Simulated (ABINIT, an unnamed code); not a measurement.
# KBr (Fm-3m): the gap against temperature, part 5 of 5

Aim: how phonons shift the band gap of KBr (Fm-3m), at zero temperature and above.

ABINIT 10.8.3; DFT LDA, scalar-relativistic, plane waves, PseudoDojo norm-conserving pseudopotentials.

So far. Step 13 (Band edges against temperature): At 0 K, on the mass shell, the valence top moves by +41 meV and the conduction bottom by -22 meV; Fan and Debye-Waller terms largely cancel. Step 14 (Electron-phonon self-energy): At 0 K, on the mass shell, the valence top moves by +64 meV and the conduction bottom by -23 meV; Fan and Debye-Waller terms largely cancel.

### Step 16. A second program

A second program on the same cell, potentials, cutoff and meshes tests the implementation of the phonon response, not its convergence. Its field response is summed in its own way.

This step: DFT LDA, scalar-relativistic, plane waves, PseudoDojo norm-conserving pseudopotentials (unnamed code).

File input.yaml:

```yaml
crystal:
  lattice:
    - [-3.1850567283, 0.0, 3.1850567283]
    - [0.0, 3.1850567283, 3.1850567283]
    - [-3.1850567283, 3.1850567283, 0.0]
  atoms:
    - { symbol: K, position: [0.0, 0.0, 0.0] }
    - { symbol: Br, position: [0.5, 0.5, 0.5] }
kpoints:
  mp_grid: { grid: [6, 6, 6] }
hamiltonian:
  xc: lda
  pseudopotentials: { kind: nc, accuracy: standard }
scf:
  occupations: { method: fixed }
output:
  eigenvalues: true
basis:
  ecutwfc: 870.764
phonons:
  method: dfpt
  dielectric: true
  rigid_motions: translations
  qmesh: [2, 2, 2]
  temperatures: { t_max: 1000, t_step: 50 }
  qpath:
    path:
      - [[0.0, 0.0, 0.0], [0.0, 0.5, 0.5], [0.0, 0.625, 0.375]]
      - [[-0.375, 0.375, 0.0], [0.0, 0.0, 0.0], [0.0, 0.5, 0.0], [-0.25, 0.5, 0.25], [0.0, 0.5, 0.5]]
    npoints: 10
```

On the command line:

```bash
dft run input.yaml --threads 4 --pin off --max-ram 8192MiB --backend cpu --events-out ev --progress --plain --runs-dir out
```

The log of the run:

```text
Warning: basis.ecutwfc = 870.764 eV is below the records' recommended 979.609905 eV, and the density's cutoff is lower with it unless basis.ecutrho_ratio is high enough to keep the records' density cutoff: compare with a run at a higher cutoff
Engine: dft, aarch64-unknown-linux-gnu
Pseudopotentials: kind: nc
Pseudopotential: K, nc, valence charge 9, recommended cutoff 979.609905 eV (normal), K.nc.paw (PseudoDojo's, or run here from an input of PseudoDojo's; its table is named by hamiltonian.pseudopotentials.accuracy)
Pseudopotential: Br, nc, valence charge 7, recommended cutoff 598.650497 eV (normal), Br.nc.paw (PseudoDojo's, or run here from an input of PseudoDojo's; its table is named by hamiltonian.pseudopotentials.accuracy)
Functional definition: SPW92
  exchange = slater_x
  correlation = pw_c
Crystal: 2 atoms, lattice volume = 64.622 Å³
Basis set: ecut = 870.764 eV, 3719 PW (Γ), exchange–correlation on 90×90×90 points (8 copies of the dense FFT grid, shifted against one another)
Bands: 12, of which v1, the nominal top of the filled ones, is band 8 counted from 1 (7 counted from 0)
Symmetry: 48 space group operations
k-points: 30 of 216 (irreducible under 8 space group operations, time reversal used)
Non-local potential: K, projectors of the file, l = 0: 2, l = 1: 2, l = 2: 2
Non-local potential: Br, projectors of the file, l = 0: 2, l = 1: 2, l = 2: 2
Initial density: superposition of atomic densities (chi_scale 0.1, normalization cell, long waves kept (reshape's long-wave potential 0.00 eV rms))
Initial wavefunctions: pseudopotential atomic-orbital guess
Functional: x = slater, c = lda
SCF iter   1: F=—  HF=-1247.903955 eV  |F-HF|=—  |Δ(HF+E_count)|=         —  Δρ=3.86e-2  dr2=1.57e0  ethr=3.10e-3  ⟨swp⟩=6.5  Hψ=2365  notcnv=0  defer=57
preconditioner: auto → none  [insulator: Δε(μ)=3.460 eV  Ē_g=14.761 eV  n_scr=14 (ndim 8)  ℏωp=17.3 eV  f_vac=0.000  ε∞_Penn≈2.4]
SCF iter   2: F=—  HF=-1247.206426 eV  |F-HF|=—  |Δ(HF+E_count)|=   6.98e-1  Δρ=8.57e-3  dr2=6.86e-2  ethr=3.10e-3  ⟨swp⟩=3.9  Hψ=1110  notcnv=0  defer=56
SCF iter   3: F=—  HF=-1247.187337 eV  |F-HF|=—  |Δ(HF+E_count)|=   1.91e-2  Δρ=3.78e-3  dr2=8.66e-3  ethr=4.29e-4  ⟨swp⟩=3.1  Hψ=590  notcnv=0  defer=60
SCF iter   4: F=—  HF=-1247.186029 eV  |F-HF|=—  |Δ(HF+E_count)|=   1.31e-3  Δρ=9.83e-4  dr2=9.57e-4  ethr=5.41e-5  ⟨swp⟩=3.0  Hψ=459  notcnv=0  defer=58
SCF iter   5: F=—  HF=-1247.185921 eV  |F-HF|=—  |Δ(HF+E_count)|=   1.08e-4  Δρ=1.14e-4  dr2=1.11e-5  ethr=5.98e-6  ⟨swp⟩=3.9  Hψ=664  notcnv=0  defer=58
SCF iter   6: F=—  HF=-1247.185926 eV  |F-HF|=—  |Δ(HF+E_count)|=   5.65e-6  Δρ=1.62e-5  dr2=2.33e-7  ethr=6.95e-8  ⟨swp⟩=2.5  Hψ=570  notcnv=0  defer=58
SCF iter   7: F=—  HF=-1247.185964 eV  |F-HF|=—  |Δ(HF+E_count)|=   3.81e-5  Δρ=1.48e-6  dr2=8.05e-10  ethr=1.46e-9  ⟨swp⟩=2.2  Hψ=590  notcnv=0  defer=52
SCF iter   8: F=-1247.185964 eV  HF=-1247.185964 eV  |F-HF|=2.41e-11  |Δ(HF+E_count)|=   1.19e-9  Δρ=2.45e-7  dr2=3.06e-11  ethr=1.00e-12  ⟨swp⟩=14.8  Hψ=3679  notcnv=0
SCF 1 converged in 8 iterations: F = -1247.185964 eV  dr2 = 3.06e-11
NSCF: frozen V_eff on 3 k-points
DFPT response loops at Γ: preconditioner auto → none (the input reference at scf.mixing.eps_inf says where Resta's filter doesn't serve); β = 0.50; Broyden in place of MSR1
── the response to a field inside a basis, on 6×6×6 k-points: an SCF that follows is theirs, and a resumed run solves both again ──
Bands: 9, of which v1, the nominal top of the filled ones, is band 8 counted from 1 (7 counted from 0)
k-points: 28 of 216 (irreducible under 12 space group operations)
Initial density: handed on by an earlier stage of this run
Initial wavefunctions: pseudopotential atomic-orbital guess (no wavefunctions were taken with the density)
Eigensolver: Dense (28 Hₖ)
SCF iter   1: F=—  HF=-1247.185137 eV  |F-HF|=—  |Δ(HF+E_count)|=         —  Δρ=1.66e-4  dr2=1.49e-6  ethr=1.00e-1
preconditioner: auto → none  [insulator: Δε(μ)=4.572 eV  Ē_g=13.064 eV  n_scr=14 (ndim 8)  ℏωp=17.3 eV  f_vac=0.030  ε∞_Penn≈2.8]
SCF iter   2: F=—  HF=-1247.185138 eV  |F-HF|=—  |Δ(HF+E_count)|=   1.06e-6  Δρ=8.30e-5  dr2=3.63e-7  ethr=9.28e-9
SCF iter   3: F=-1247.185138 eV  HF=-1247.185138 eV  |F-HF|=4.99e-9  |Δ(HF+E_count)|=   3.78e-7  Δρ=3.19e-6  dr2=6.77e-9  ethr=2.27e-9
SCF 1 converged in 3 iterations: F = -1247.185138 eV  dr2 = 6.77e-9
DFPT response loops at Γ: mixed as the last ones told, above
NSCF: frozen V_eff on 16 k-points
NSCF: frozen V_eff on 136 k-points
DFPT response loops at q = (0, 0, -0.5) (fractional): preconditioner auto → Resta (q_TF=auto, 2.162 Å⁻¹)  ε∞=3.7 (no band partly filled); β = 1.00, the filter's whole step (`scf.mixing.beta` (0.50) is not read by the response loops at its default; to damp them type it under 1.00, their step now; it binds the ground state too); Broyden in place of MSR1
NSCF: frozen V_eff on 92 k-points
DFPT response loops at q = (0, -0.5, -0.5) (fractional): preconditioner auto → none (the input reference at scf.mixing.eps_inf says where Resta's filter doesn't serve); β = 0.50; Broyden in place of MSR1
SCF converged after 8 iterations
Free energy (F): -1247.185964 eV
Harris-Foulkes:  -1247.185964 eV  (|F-HF|=2.41e-11)
Internal energy: -1247.185964 eV  (E = F + TS)
E sigma→0 (E₀):  -1247.185964 eV
Fermi energy:    1.613170 eV
--- Per-component energies (eV) ---
  E_band       = -123.145638
  E_kinetic    = 400.239856
  E_local      = -932.270832  (includes V_loc(G=0)·N_el)
  E_nonlocal   = 179.553623
  E_hartree    = 245.376141
  E_xc         = -311.228780
  E_vxc        = -261.420431  (∫ρ·V_xc dr)
  E_ewald      = -828.855972
  E_smearing   = -0.000000  (= −TS)
  E_closure    = -0.000000  (closes the sum)
  Σ components = -1247.185964   (vs F -1247.185964, Δ=0.00e0)
--- Band table (eV; the first three rows and the last of 30) ---
  k-point 0: bands = [... 4 lower, -9.3284, 1.6132, 1.6132, 1.6132, 5.9376, 8.9676, 8.9676, 8.9676]
  k-point 1: bands = [... 4 lower, -9.2508, 1.1401, 1.4905, 1.4905, 6.6876, 8.8351, 9.3304, 9.3304]
  k-point 2: bands = [... 4 lower, -9.1060, 0.4266, 1.2646, 1.2646, 7.7630, 9.3004, 10.3016, 10.3016]
  k-point 29: bands = [... 4 lower, -9.3885, 0.6504, 1.2793, 1.2793, 7.0311, 8.8749, 10.9719, 11.3517]
--- Phonons (Γ-DFPT): 2 representative perturbations + reference, on 30 of 216 k-points (Σ response iterations 7) ---
  k mesh reduced under 8 symmetry operations, with k and −k counted as one. Each operation leaves every solved perturbation unchanged. A smaller set is not considered because the run solves the response to a homogeneous field
  ASR residual: 9.748e-4 → 0.000e0 eV/Å²; symmetrization residual: 1.461e-6 eV/Å²
  ASR residual per site (eV/Å²): 9.75e-4 6.88e-5
  Γ frequencies (cm⁻¹): 0.00 0.00 0.00 130.03 130.03 130.03
  ε∞ (high-frequency dielectric tensor):
        2.760353     0.000000    -0.000000
        0.000000     2.760353    -0.000000
       -0.000000    -0.000000     2.760353
  ε⁰ (static dielectric tensor: ions relaxed, cell fixed):
        4.845944     0.000000    -0.000000
        0.000000     4.845944    -0.000000
       -0.000000    -0.000000     4.845944
  ε⁰ − ε∞ (ionic part):
        2.085591     0.000000     0.000000
        0.000000     2.085591    -0.000000
        0.000000    -0.000000     2.085591
  softest optical mode at Γ: 130.03 cm⁻¹; the repairs (sum rule, projections) moved no ω² at Γ by more than (2.62 cm⁻¹)²
  Born effective charges Z* (e; rows j = field, columns β = displacement):
    site 0:
         1.10260    0.00000   -0.00000
         0.00000    1.10260    0.00000
         0.00000   -0.00000    1.10260
    site 1:
        -1.10260   -0.00000    0.00000
        -0.00000   -1.10260   -0.00000
        -0.00000    0.00000   -1.10260
  Z* charge neutrality: 2.354e-4 e pre-enforcement
  solved inside a basis spanned on kpoints, on 6×6×6 k-points, its susceptibility summed on 10×10×10: ε∞ is read to err by 5.4e-3, Z* by 9.6e-3 e (field_mesh: kpoints solves on kpoints); Z* is corrected for what the basis lacks
  optical modes at Γ without the LO–TO term, one row a degenerate level:
      ω (cm⁻¹)  modes    IR ((D/Å)²/amu)
        130.03      3             3.2052
  optical modes at Γ + LO–TO along q̂ = [1.0000, 0.0000, 0.0000]:
      ω (cm⁻¹)  modes    IR ((D/Å)²/amu)
        130.03      2             2.1368
        172.28      1             1.0684
  optical modes at Γ + LO–TO along q̂ = [0.0000, 1.0000, 0.0000]:
      ω (cm⁻¹)  modes    IR ((D/Å)²/amu)
        130.03      2             2.1368
        172.28      1             1.0684
  optical modes at Γ + LO–TO along q̂ = [0.0000, 0.0000, 1.0000]:
      ω (cm⁻¹)  modes    IR ((D/Å)²/amu)
        130.03      2             2.1368
        172.28      1             1.0684
--- Phonons (arbitrary-q DFPT): 3 irreducible q on the 2×2×2 mesh ---
  q = [0.0000, 0.0000, 0.0000] (star 1, of the zone-centre solve; hermiticity 1.79e-6, symmetrization 9.52e-15): -0.00 -0.00 0.00 130.03 130.03 130.03
  q = [0.0000, 0.0000, -0.5000] (star 4, 2 solved perturbations on 68 of 216 k-point pairs; hermiticity 7.92e-13, symmetrization 4.80e-13): 79.34 79.34 97.30 110.38 110.38 154.70
  q = [0.0000, -0.5000, -0.5000] (star 3, 4 solved perturbations in 152 linear systems a pass and spin channel, the states on 46 of 216 k-point pairs; hermiticity 9.00e-7, symmetrization 6.76e-13): 39.45 39.45 69.85 134.68 134.68 141.65
  sum rule: each row above includes the acoustic sum rule's correction from the zone centre's row sums; it moved no ω² by more than (2.60 cm⁻¹)²
  mesh force constants: q→R imaginary residual 4.42e-17; ASR residual 9.748e-4 → 0.000e0 eV/Å²; symmetrization residual 8.882e-16 eV/Å²
  interpolated dispersion: 63 rows × 6 modes
  density of states and harmonic sums: on the 18×18×18 q-mesh, interpolated from the force constants of a 2×2×2 supercell (with the dipole–dipole term)
  largest difference from the sums on the solved wave vectors: F 8.66e-2 eV, S 1.19e-4 and C_V 3.22e-5 eV/K
  zero-point energy: 0.036816 eV/cell   skipped modes (ω ≤ 0): 3   left out of the sums: 8.57e-5 of the cell's modes: C_V's classical limit lies that fraction below 3 k_B per atom; for a crystal, a wire or a layer, F and S can be off by more, and a phonons.interpolated_qmesh denser along its periods is the remedy for the sampling
```

Wall time 24 s (4 threads of Arm Neoverse V2, shared host); peak memory 0.73 GiB.

This step gave:

```yaml
sum_rule_residual_before_enforcement: 9.75e-4 eV/Å²
miss_of_the_charge_sum_rule: 2.35e-4 e
estimated_error_of_the_dielectric_tensor: 0.005415
estimated_error_of_the_born_charges: 0.009638 e
mean_frequency: 99 cm⁻¹
debye_temperature_second_moment: 197 K
logarithmic_mean_frequency: 90.7 cm⁻¹
mean_high_frequency_dielectric_constant: 2.760
highest_mode_moved_by_the_lo_to_term: 172.3 cm⁻¹
zero_point_energy_per_atom: 18.41 meV
heat_capacity_at_300_k: 24.41 J/(mol atoms K)
vibrational_entropy_at_300_k: 45.98 J/(mol atoms K)
```

Transverse modes. Infrared lines, with heights relative to the strongest:

```
position (cm⁻¹)  label  IR intensity ((D/Å)²/amu), degenerate modes summed, relative
            130    T1u                                                           100
```

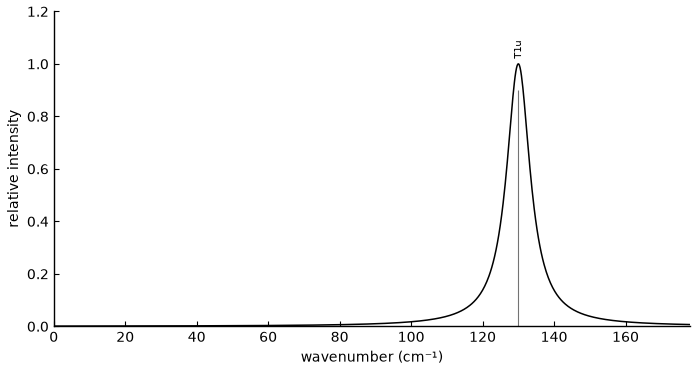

The infrared spectrum, broadened with Lorentzians of width 8 cm⁻¹; bars mark the lines.

### Step 17. Side by side: ABINIT PseudoDojo and the unnamed code, PseudoDojo

Numbers from this step:

```yaml
root_mean_square_difference: 0 cm⁻¹
largest_difference: 0.01 cm⁻¹
root_mean_square_difference_on_the_path: 0 cm⁻¹
largest_difference_on_the_path: 0.1 cm⁻¹
```

The two runs side by side. Further quantities:

```
                                                                               quantity  ABINIT PseudoDojo  unnamed, PseudoDojo
                                                                                mean ε∞              2.761                2.76
largest Born charge in size (e; the first before, the second after the charge sum rule)              1.103               1.103
```

The interpolated bands of the two lie on top of each other.

At the solved wavevectors the largest difference (acoustic modes at Γ apart) is 0.006 % of the highest mode.

### Step 18. What came out

| Property | Result |
| --- | --- |
| space group after relaxation | Fm-3m |
| volume per atom | 32.3 Å³ |
| highest optical zone-centre mode (no LO-TO term) | 130.0 cm⁻¹ |
| highest mode moved by the LO-TO term | 172.2 cm⁻¹ |
| mean high-frequency dielectric constant | 2.76 |
| largest Born charge in size (third of the trace) | 1.10 e |
| mean static dielectric constant | 4.85 |
| q mesh | 2×2×2 |
| lowest mode on the q mesh (acoustic ones at the zone centre apart) | 39.5 cm⁻¹ |
| zero-point energy per atom | 18.4 meV |
| heat capacity at 300 K | 24.4 J/(mol atoms K) |
| vibrational entropy at 300 K | 45.9 J/(mol atoms K) |
| Kohn-Sham gap on the mesh | 4.33 eV |
| zero-point shift of the gap | -87 meV |
| shift of the gap at 300 K | -314 meV |
| imaginary modes on the q mesh | none |
| largest difference from the unnamed code, PseudoDojo | 0.01 cm⁻¹ |

What this shows: Electron-phonon coupling alone, on the mass shell and without the expansion of the lattice, changes the 4.33 eV Kohn-Sham gap of KBr (Fm-3m) by -87 meV at 0 K and by -314 meV at 300 K, in the last sum; the other sums gave -18, -52 and -63 meV at 0 K, so the value is not converged. At the LDA level the optical modes of KBr (Fm-3m) at the zone centre (no LO-TO term) lie at 130 cm⁻¹. Along the directions run, the highest mode that the macroscopic field moves lies at 172 cm⁻¹. Lattice motion raises the mean dielectric constant from 2.761 to 4.846. The Born charge of Br is -1.103 e against a formal charge of -1, somewhat above it. The Lyddane-Sachs-Teller relation holds: (ωLO/ωTO)² is 1.75 and ε₀/ε∞ is 1.75. ABINIT PseudoDojo and the unnamed code, PseudoDojo agree to 0.01 cm⁻¹ (0.006 % of the highest mode compared) on all solved modes but the acoustic ones at Γ, without the LO-TO term. These are harmonic frequencies at zero temperature: anharmonic shifts and linewidths and thermal expansion are left out. The unnamed code warns that the cutoff lies 11 % under the one recommended for these files; agreement at one cutoff is not convergence.

[Host names and launcher messages were left out of these logs when they were recorded.]

[Logs are printed without paths, hosts, clocks, repeated set-up lines and the standing remarks that a program may print on its own settings, such as how far it seeks lower states.]

[Hosts, paths, dates, database ids (printed as entryN), source tags and the programs' standing remarks are cut or masked in the printed files.]
